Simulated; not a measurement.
# Neighbours in ThPb₃, shell by shell

ThPb₃ (space group Pm3̄m, No. 221), a = 4.833 Å. This is the relaxed structure, by PBEsol.

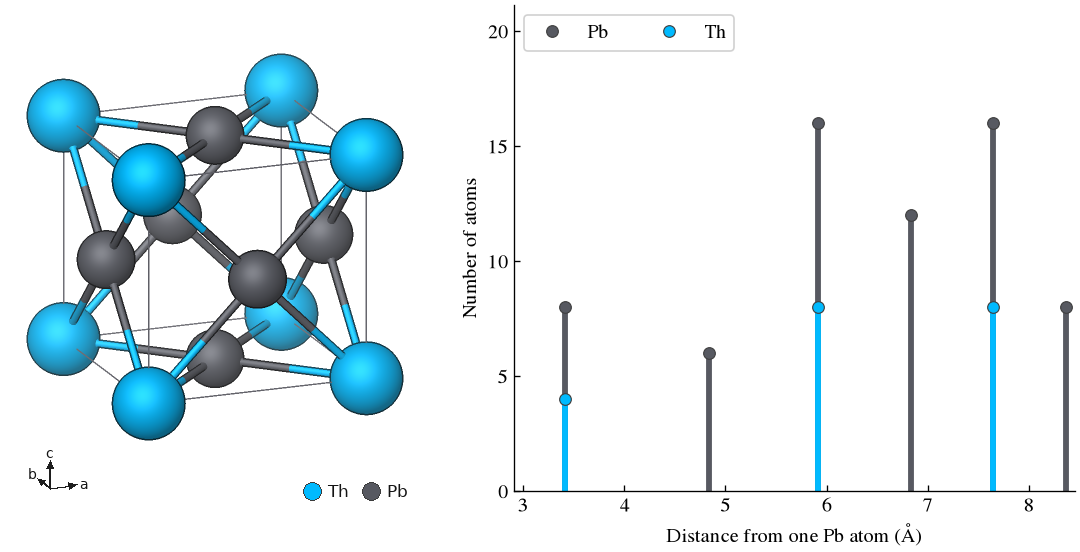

Counting outward from one Pb, the atoms come in shells: 8 Pb at 3.42 Å, 4 Th at 3.42 Å, 6 Pb at 4.83 Å and 16 Pb at 5.92 Å. These are the distances at which a pair distribution function of the crystal peaks. The nearest atoms are Pb themselves.

```
distance (Å)  element  atoms
       3.417       Pb      8
       3.417       Th      4
       4.833       Pb      6
       5.919       Pb     16
       5.919       Th      8
       6.835       Pb     12
       7.641       Pb     16
       7.641       Th      8
       8.371       Pb      8
```

The run (cell relaxation, PBEsol, ThPb3, 4 atoms, k-mesh 7×7×7, cutoff 420 eV) took 23 s on 2 threads of Arm Neoverse N1, shared host.
